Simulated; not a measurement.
# LiH: phonon dispersion

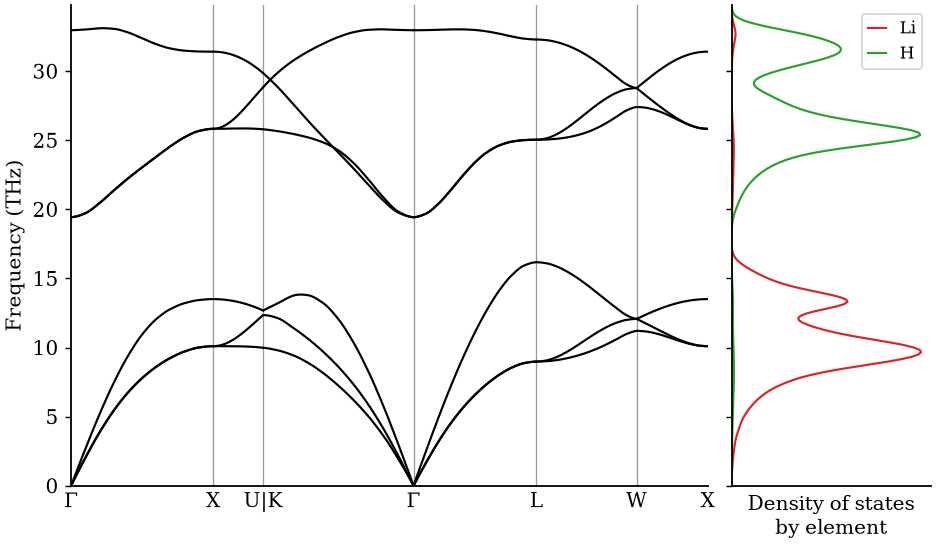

LiH in the cubic space group Fm3̄m; a = 3.909 Å. The plot shows phonons computed with LDA from force constants that density-functional perturbation theory gave on 4 × 4 × 4 wavevectors, at the computed lattice constants. The density of states beside it is slightly smoothed.

Six branches are drawn, three for each of the two atoms of the primitive cell. Between 16.17 and 19.43 THz there are no modes; this gap parts the acoustic from the optical branches. Under the gap Li carries nearly 100 % of the kinetic energy, over it H carries nearly 100 %. Half of the modes lie below 16.19 THz. Along Γ–X, for example, the two lowest branches coincide: they are the transverse acoustic pair, which reaches 10.10 THz at X. At 300 K the thermal energy kT corresponds to 6.25 THz; the harmonic heat capacity then reaches 52 % of the classical 3R per mole of atoms. Close to Γ the long-range electric field of the longitudinal optical vibrations matters: towards X the highest mode starts at 32.97 THz, while without that field no zone-centre mode would lie above 19.43 THz.

Cost of the run (DFPT phonons, LDA, LiH, 2 atoms, k-mesh 12×12×12, cutoff 420 eV, q-mesh 4×4×4): 19 s of wall time on 4 threads of Intel Xeon Platinum 8375C at 2.90GHz (Ice Lake), shared host.
